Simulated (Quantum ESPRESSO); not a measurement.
Single-point calculation of Tl

System: Tl (P6₃/mmc, 2 atoms in the cell).
Method: Kohn-Sham DFT of a periodic cell, PBE, unnamed-code NC SR PBE, no spin polarisation (Quantum ESPRESSO 7.5).

The structure derives from an entry of the Crystallography Open Database.

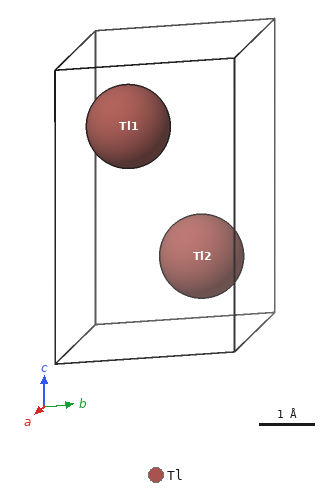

The structure as given in the input (spheres-only view of the cell of the calculation, seen slightly off an axis; atoms are numbered from 1 in the order of the input).

**The input**
```
&CONTROL
  calculation = 'scf'
  prefix = 'pwscf'
  outdir = './tmp'
  pseudo_dir = './pseudo'
  tprnfor = .true.
  tstress = .true.
  disk_io = 'nowf'
/
&SYSTEM
  ibrav = 0
  nat = 2
  ntyp = 1
  ecutwfc = 60
  nbnd = 20
  occupations = 'smearing'
  smearing = 'fd'
  degauss = 0.00367493
/
&ELECTRONS
  conv_thr = 4d-10
  electron_maxstep = 120
  mixing_beta = 0.5
/
ATOMIC_SPECIES
Tl   204.3800 Tl.upf
CELL_PARAMETERS angstrom
   3.4560000000    0.0000000000    0.0000000000
  -1.7280000000    2.9929837955    0.0000000000
   0.0000000000    0.0000000000    5.5250000000
ATOMIC_POSITIONS crystal
Tl     0.6666666667    0.3333333333    0.7500000000
Tl     0.3333333333    0.6666666667    0.2500000000
K_POINTS automatic
6 6 4 0 0 0
```

Command:
```bash
OMP_NUM_THREADS=2 pw.x -in pw.in > pw.out
```

**Output**
```
This program is part of the open-source Quantum ESPRESSO suite
     for quantum simulation of materials; please cite
         "P. Giannozzi et al., J. Phys.:Condens. Matter 21 395502 (2009);
         "P. Giannozzi et al., J. Phys.:Condens. Matter 29 465901 (2017);
         "P. Giannozzi et al., J. Chem. Phys. 152 154105 (2020);
          URL
     in publications or presentations arising from this work. More details at

     Message from routine setup:
     using ibrav=0 with symmetry is DISCOURAGED, use correct ibrav instead

     G-vector sticks info
     --------------------
     sticks:   dense  smooth     PW     G-vecs:    dense   smooth      PW
     Sum         703     703    211                24213    24213    3959

     Using Slab Decomposition

     bravais-lattice index     =            0
     lattice parameter (alat)  =       6.5309  a.u.
     unit-cell volume          =     385.6621 (a.u.)^3
     number of atoms/cell      =            2
     number of atomic types    =            1
     number of electrons       =        26.00
     number of Kohn-Sham states=           20
     kinetic-energy cutoff     =      60.0000  Ry
     charge density cutoff     =     240.0000  Ry
     scf convergence threshold =      4.0E-10
     mixing beta               =       0.5000
     number of iterations used =            8  plain     mixing
     Exchange-correlation= PBE
                           (   1   4   3   4   0   0   0)

     celldm(1)=   6.530893  celldm(2)=   0.000000  celldm(3)=   0.000000
     celldm(4)=   0.000000  celldm(5)=   0.000000  celldm(6)=   0.000000

     crystal axes: (cart. coord. in units of alat)
               a(1) = (   1.000000   0.000000   0.000000 )
               a(2) = (  -0.500000   0.866025   0.000000 )
               a(3) = (   0.000000   0.000000   1.598669 )

     reciprocal axes: (cart. coord. in units 2 pi/alat)
               b(1) = (  1.000000  0.577350 -0.000000 )
               b(2) = (  0.000000  1.154701  0.000000 )
               b(3) = (  0.000000 -0.000000  0.625520 )

     PseudoPot. # 1 for Tl read from file:
     Tl.upf
     Pseudo is Norm-conserving + core correction, Zval = 13.0
    unnamed make-channels, of a published file: Generated using ONCVPSP code by D. R.
     Using radial grid of 2026 points,  9 beta functions with:
                l(1) =   0
                l(2) =   0
                l(3) =   0
                l(4) =   1
                l(5) =   1
                l(6) =   1
                l(7) =   2
                l(8) =   2
                l(9) =   3

     atomic species   valence    mass     pseudopotential
     Tl               13.00   204.38000     Tl( 1.00)

     24 Sym. Ops., with inversion, found (12 have fractional translation)

   Cartesian axes

     site n.     atom                  positions (alat units)
         1        Tl     tau(   1) = (   0.5000000   0.2886751   1.1990017  )
         2        Tl     tau(   2) = (  -0.0000000   0.5773503   0.3996672  )

     number of k points=    21  Fermi-Dirac smearing, width (Ry)=  0.0037
                       cart. coord. in units 2pi/alat
        k(    1) = (   0.0000000   0.0000000   0.0000000), wk =   0.0138889
        k(    2) = (   0.0000000   0.0000000   0.1563801), wk =   0.0277778
        k(    3) = (   0.0000000   0.0000000  -0.3127602), wk =   0.0138889
        k(    4) = (   0.0000000   0.1924501   0.0000000), wk =   0.0833333
        k(    5) = (   0.0000000   0.1924501   0.1563801), wk =   0.1666667
        k(    6) = (   0.0000000   0.1924501  -0.3127602), wk =   0.0833333
        k(    7) = (   0.0000000   0.3849002   0.0000000), wk =   0.0833333
        k(    8) = (   0.0000000   0.3849002   0.1563801), wk =   0.1666667
        k(    9) = (   0.0000000   0.3849002  -0.3127602), wk =   0.0833333
        k(   10) = (   0.0000000  -0.5773503   0.0000000), wk =   0.0416667
        k(   11) = (   0.0000000  -0.5773503   0.1563801), wk =   0.0833333
        k(   12) = (   0.0000000  -0.5773503  -0.3127602), wk =   0.0416667
        k(   13) = (   0.1666667   0.2886751   0.0000000), wk =   0.0833333
        k(   14) = (   0.1666667   0.2886751   0.1563801), wk =   0.1666667
        k(   15) = (   0.1666667   0.2886751  -0.3127602), wk =   0.0833333
        k(   16) = (   0.1666667   0.4811252   0.0000000), wk =   0.1666667
        k(   17) = (   0.1666667   0.4811252   0.1563801), wk =   0.3333333
        k(   18) = (   0.1666667   0.4811252  -0.3127602), wk =   0.1666667
        k(   19) = (   0.3333333   0.5773503   0.0000000), wk =   0.0277778
        k(   20) = (   0.3333333   0.5773503   0.1563801), wk =   0.0555556
        k(   21) = (   0.3333333   0.5773503  -0.3127602), wk =   0.0277778

     Dense  grid:    24213 G-vectors     FFT dimensions: (  36,  36,  54)

     Initial potential from superposition of free atoms

     starting charge      25.9900, renormalised to      26.0000
     Starting wfcs are   18 randomized atomic wfcs +    2 random wfcs

     Self-consistent Calculation

     iteration #  1     ecut=    60.00 Ry     beta= 0.50
     Davidson diagonalization with overlap
     ethr =  1.00E-02,  avg # of iterations =  7.1

     Threshold (ethr) on eigenvalues was too large:
     Diagonalizing with lowered threshold

     Davidson diagonalization with overlap
     c_bands:  3 eigenvalues not converged
     c_bands:  2 eigenvalues not converged
     c_bands:  3 eigenvalues not converged
     c_bands:  4 eigenvalues not converged
     c_bands:  1 eigenvalues not converged
     c_bands:  2 eigenvalues not converged
     c_bands:  2 eigenvalues not converged
     c_bands:  1 eigenvalues not converged
     c_bands:  3 eigenvalues not converged
     c_bands:  2 eigenvalues not converged
     c_bands:  3 eigenvalues not converged
     c_bands:  2 eigenvalues not converged
     c_bands:  4 eigenvalues not converged
     c_bands:  4 eigenvalues not converged
     c_bands:  5 eigenvalues not converged
     c_bands:  2 eigenvalues not converged
     c_bands:  3 eigenvalues not converged
     c_bands:  1 eigenvalues not converged
     c_bands:  2 eigenvalues not converged
     c_bands:  2 eigenvalues not converged
     ethr =  2.32E-05,  avg # of iterations = 20.7

     total energy              =    -293.29547302 Ry
     estimated scf accuracy    <       0.01028425 Ry

     iteration #  2     ecut=    60.00 Ry     beta= 0.50
     Davidson diagonalization with overlap
     c_bands:  2 eigenvalues not converged
     c_bands:  1 eigenvalues not converged
     c_bands:  1 eigenvalues not converged
     c_bands:  2 eigenvalues not converged
     c_bands:  2 eigenvalues not converged
     c_bands:  1 eigenvalues not converged
     ethr =  3.96E-05,  avg # of iterations = 13.2

     total energy              =    -293.29662337 Ry
     estimated scf accuracy    <       0.00076964 Ry

     iteration #  3     ecut=    60.00 Ry     beta= 0.50
     Davidson diagonalization with overlap
     c_bands:  2 eigenvalues not converged
     c_bands:  2 eigenvalues not converged
     c_bands:  2 eigenvalues not converged
     c_bands:  1 eigenvalues not converged
     c_bands:  1 eigenvalues not converged
     c_bands:  1 eigenvalues not converged
     c_bands:  1 eigenvalues not converged
     c_bands:  1 eigenvalues not converged
     c_bands:  2 eigenvalues not converged
     c_bands:  2 eigenvalues not converged
     c_bands:  1 eigenvalues not converged
     c_bands:  2 eigenvalues not converged
     c_bands:  1 eigenvalues not converged
     c_bands:  1 eigenvalues not converged
     c_bands:  2 eigenvalues not converged
     ethr =  2.96E-06,  avg # of iterations = 18.2

     total energy              =    -293.29705963 Ry
     estimated scf accuracy    <       0.00010196 Ry

     iteration #  4     ecut=    60.00 Ry     beta= 0.50
     Davidson diagonalization with overlap
     c_bands:  2 eigenvalues not converged
     c_bands:  1 eigenvalues not converged
     c_bands:  1 eigenvalues not converged
     c_bands:  1 eigenvalues not converged
     c_bands:  1 eigenvalues not converged
     c_bands:  2 eigenvalues not converged
     c_bands:  1 eigenvalues not converged
     ethr =  3.92E-07,  avg # of iterations = 12.8

     total energy              =    -293.29712097 Ry
     estimated scf accuracy    <       0.00000820 Ry

     iteration #  5     ecut=    60.00 Ry     beta= 0.50
     Davidson diagonalization with overlap
     c_bands:  1 eigenvalues not converged
     c_bands:  1 eigenvalues not converged
     c_bands:  1 eigenvalues not converged
     ethr =  3.15E-08,  avg # of iterations = 10.3

     total energy              =    -293.29713550 Ry
     estimated scf accuracy    <       0.00000033 Ry

     iteration #  6     ecut=    60.00 Ry     beta= 0.50
     Davidson diagonalization with overlap
     c_bands:  1 eigenvalues not converged
     c_bands:  1 eigenvalues not converged
     c_bands:  1 eigenvalues not converged
     ethr =  1.28E-09,  avg # of iterations = 13.9

     total energy              =    -293.29713660 Ry
     estimated scf accuracy    <       0.00000118 Ry

     iteration #  7     ecut=    60.00 Ry     beta= 0.50
     Davidson diagonalization with overlap
     c_bands:  1 eigenvalues not converged
     ethr =  1.28E-09,  avg # of iterations =  6.1

     total energy              =    -293.29713700 Ry
     estimated scf accuracy    <       0.00000008 Ry

     iteration #  8     ecut=    60.00 Ry     beta= 0.50
     Davidson diagonalization with overlap
     c_bands:  1 eigenvalues not converged
     ethr =  2.95E-10,  avg # of iterations =  6.6

     total energy              =    -293.29713704 Ry
     estimated scf accuracy    <       0.00000002 Ry

     iteration #  9     ecut=    60.00 Ry     beta= 0.50
     Davidson diagonalization with overlap
     ethr =  7.31E-11,  avg # of iterations =  4.7

     total energy              =    -293.29713705 Ry
     estimated scf accuracy    <          3.8E-09 Ry

     iteration # 10     ecut=    60.00 Ry     beta= 0.50
     Davidson diagonalization with overlap
     ethr =  1.46E-11,  avg # of iterations =  7.3

     total energy              =    -293.29713705 Ry
     estimated scf accuracy    <          1.8E-09 Ry

     iteration # 11     ecut=    60.00 Ry     beta= 0.50
     Davidson diagonalization with overlap
     ethr =  6.73E-12,  avg # of iterations =  2.8

     total energy              =    -293.29713705 Ry
     estimated scf accuracy    <          4.3E-10 Ry

     iteration # 12     ecut=    60.00 Ry     beta= 0.50
     Davidson diagonalization with overlap
     ethr =  1.66E-12,  avg # of iterations =  8.3

     End of self-consistent calculation

          k = 0.0000 0.0000 0.0000 (  2989 PWs)   bands (ev):

    -1.0107  -0.7804  -0.7662  -0.7662  -0.7126  -0.7126  -0.6459  -0.6459
    -0.3078  -0.3078   0.7515   5.6947   7.9653  18.7945  18.7945  20.8715
    20.8715  21.0845  21.6105  21.7342

          k = 0.0000 0.0000 0.1564 (  2978 PWs)   bands (ev):

    -0.9680  -0.8030  -0.8030  -0.7967  -0.7452  -0.7452  -0.5515  -0.5515
    -0.3322  -0.3322   1.1005   3.9883  10.3507  18.4824  19.0639  19.0640
    20.5509  20.5510  21.1343  21.5170

          k = 0.0000 0.0000-0.3128 (  2990 PWs)   bands (ev):

    -0.8716  -0.8716  -0.7979  -0.7979  -0.7979  -0.7979  -0.4177  -0.4177
    -0.4177  -0.4177   2.1905   2.1905  14.1656  14.1656  19.7733  19.7733
    19.7733  19.7734  21.2983  21.2992

          k = 0.0000 0.1925 0.0000 (  3010 PWs)   bands (ev):

    -0.9652  -0.8238  -0.7313  -0.7148  -0.6945  -0.6544  -0.6524  -0.6076
    -0.4068  -0.2892   1.2875   6.0317   8.6326  14.9224  17.1311  18.2868
    20.5740  20.6293  21.1852  22.6673

          k = 0.0000 0.1925 0.1564 (  3025 PWs)   bands (ev):

    -0.9399  -0.8088  -0.7991  -0.7534  -0.7291  -0.6418  -0.5544  -0.5534
    -0.4261  -0.3223   1.6437   4.4765  10.8085  15.2940  17.1782  17.5095
    19.0050  20.1255  20.1371  21.5103

          k = 0.0000 0.1925-0.3128 (  3014 PWs)   bands (ev):

    -0.8829  -0.8829  -0.7752  -0.7752  -0.7047  -0.7047  -0.4773  -0.4773
    -0.4201  -0.4201   2.7301   2.7301  14.2932  14.2932  16.4604  16.4604
    18.5844  18.5845  20.4794  20.4798

          k = 0.0000 0.3849 0.0000 (  3030 PWs)   bands (ev):

    -1.0715  -0.8858  -0.8564  -0.7783  -0.6397  -0.5429  -0.4523  -0.4254
    -0.3836  -0.2649   2.9225   6.9299  10.4019  10.6749  14.2165  15.3590
    16.9939  19.2897  19.7374  21.1396

          k = 0.0000 0.3849 0.1564 (  3031 PWs)   bands (ev):

    -1.0400  -0.9513  -0.8551  -0.7188  -0.7132  -0.5282  -0.4371  -0.4022
    -0.3533  -0.3019   3.2700   5.8552  10.2607  12.8172  12.9670  15.7930
    18.0546  18.6669  19.4778  20.3690

          k = 0.0000 0.3849-0.3128 (  3024 PWs)   bands (ev):

    -0.9731  -0.9731  -0.8687  -0.8687  -0.5734  -0.5734  -0.3756  -0.3756
    -0.3605  -0.3605   4.3028   4.3028  11.2772  11.2772  16.1353  16.1353
    17.0013  17.0013  19.7024  19.7025

          k = 0.0000-0.5774 0.0000 (  3058 PWs)   bands (ev):

    -1.1347  -0.9793  -0.9050  -0.8160  -0.5912  -0.5757  -0.3410  -0.3093
    -0.2623  -0.2567   5.0216   6.1111  10.1107  11.3178  12.1552  14.6065
    14.6870  18.9713  19.0369  20.5990

          k = 0.0000-0.5774 0.1564 (  3026 PWs)   bands (ev):

    -1.0870  -1.0516  -0.8795  -0.7800  -0.7419  -0.4674  -0.3643  -0.2826
    -0.2667  -0.2558   5.3113   6.3446   8.7279  10.0460  14.2611  15.1353
    16.2002  18.0244  19.1626  19.8859

          k = 0.0000-0.5774-0.3128 (  3020 PWs)   bands (ev):

    -0.9969  -0.9969  -0.9720  -0.9720  -0.5564  -0.5564  -0.2888  -0.2888
    -0.2770  -0.2770   6.0840   6.0840   8.5285   8.5285  16.3689  16.3689
    16.9635  16.9635  19.5193  19.5193

          k = 0.1667 0.2887 0.0000 (  3016 PWs)   bands (ev):

    -0.9062  -0.8973  -0.8377  -0.7591  -0.6624  -0.5813  -0.5168  -0.5059
    -0.4234  -0.2813   2.3824   6.6898   9.8559  12.5452  13.3669  16.9825
    18.0415  18.4547  20.1153  22.1756

          k = 0.1667 0.2887 0.1564 (  3031 PWs)   bands (ev):

    -0.9293  -0.8581  -0.8537  -0.7342  -0.6867  -0.5868  -0.5857  -0.4346
    -0.3577  -0.3437   2.7343   5.4173  11.2663  13.3590  13.5546  15.4560
    16.7907  19.2615  21.6779  21.9342

          k = 0.1667 0.2887-0.3128 (  3034 PWs)   bands (ev):

    -0.9202  -0.9202  -0.7648  -0.7648  -0.6357  -0.6357  -0.5332  -0.5332
    -0.3319  -0.3319   3.7882   3.7882  12.9041  12.9041  15.0639  15.0639
    16.4255  16.4255  22.4647  22.4657

          k = 0.1667 0.4811 0.0000 (  3034 PWs)   bands (ev):

    -0.9943  -0.9842  -0.8171  -0.7811  -0.6009  -0.5920  -0.4834  -0.3801
    -0.2796  -0.2789   4.4382   6.9844  10.1416  11.8665  11.9159  13.6064
    15.5130  16.5624  18.8418  21.9669

          k = 0.1667 0.4811 0.1564 (  3029 PWs)   bands (ev):

    -0.9957  -0.9502  -0.8247  -0.7804  -0.7246  -0.5201  -0.4209  -0.3737
    -0.3602  -0.2519   4.7684   6.7323   9.3436  11.1888  12.6414  14.3742
    15.2741  17.4011  20.4135  22.1566

          k = 0.1667 0.4811-0.3128 (  3044 PWs)   bands (ev):

    -0.9612  -0.9612  -0.8342  -0.8342  -0.6038  -0.6038  -0.4394  -0.4394
    -0.2681  -0.2681   5.6941   5.6941   9.8186   9.8186  13.5436  13.5436
    17.5310  17.5310  21.8563  21.8589

          k = 0.3333 0.5774 0.0000 (  3006 PWs)   bands (ev):

    -1.0352  -0.7817  -0.7817  -0.6997  -0.6997  -0.6520  -0.5014  -0.3472
    -0.3472  -0.2975   6.2014   6.2014   9.4910  12.5834  12.5834  13.6053
    13.9430  13.9430  17.3422  26.4250

          k = 0.3333 0.5774 0.1564 (  3039 PWs)   bands (ev):

    -0.9413  -0.8797  -0.8797  -0.6366  -0.6255  -0.6255  -0.5204  -0.4118
    -0.3214  -0.3214   6.4291   6.4291   9.8989  10.8747  10.8747  12.5538
    16.2885  16.2885  18.8314  25.1128

          k = 0.3333 0.5774-0.3128 (  3024 PWs)   bands (ev):

    -0.9361  -0.9361  -0.7103  -0.7103  -0.5932  -0.5932  -0.5566  -0.5566
    -0.2954  -0.2954   6.7266   6.7266   9.8969   9.8969  11.0145  11.0145
    18.4724  18.4724  21.7160  21.7184

     the Fermi energy is    10.8787 ev

!    total energy              =    -293.29713705 Ry
     estimated scf accuracy    <          3.2E-12 Ry
     smearing contrib. (-TS)   =      -0.00068288 Ry
     internal energy E=F+TS    =    -293.29645417 Ry

     The total energy is F=E-TS. E is the sum of the following terms:
     one-electron contribution =     -37.26955253 Ry
     hartree contribution      =      41.19081813 Ry
     xc contribution           =    -128.25828904 Ry
     ewald contribution        =    -168.95943073 Ry

     convergence has been achieved in  12 iterations

     Forces acting on atoms (cartesian axes, Ry/au):

     atom    1 type  1   force =     0.00000000    0.00000000    0.00000000
     atom    2 type  1   force =     0.00000000   -0.00000000    0.00000000

     Total force =     0.000000     Total SCF correction =     0.000000

     Computing stress (Cartesian axis) and pressure

          total   stress  (Ry/bohr**3)                   (kbar)     P=       31.47
   0.00015729  -0.00000000   0.00000000           23.14       -0.00        0.00
  -0.00000000   0.00015729   0.00000000           -0.00       23.14        0.00
  -0.00000000  -0.00000000   0.00032728           -0.00       -0.00       48.15

=------------------------------------------------------------------------------=
   JOB DONE.
=------------------------------------------------------------------------------=
```

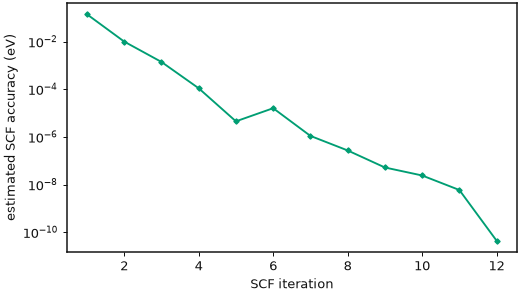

Convergence of the self-consistent field: estimated SCF accuracy against the iteration. The field takes 12 iterations in all.

**Key numbers**

```csv
quantity,value
outcome,converged
space group (tolerance 0.01 Å),P6₃/mmc (194)
electrons treated,26
free energy,−3990.5108 eV
Fermi energy,10.879 eV
gap on the k-point mesh,none (metallic)
pressure,3.15 GPa
largest force (length of the vector),under 0.001 eV/Å
hardware,"2 threads of AMD EPYC 7571, 16 GiB of memory available, shared host"
wall time,96 s (CPU time 3.1 min)
peak memory,0.08 GiB
```

**Remarks**

Points of doubt noted for this run: coarse mesh. Spin–orbit coupling is left out, which matters for Tl.
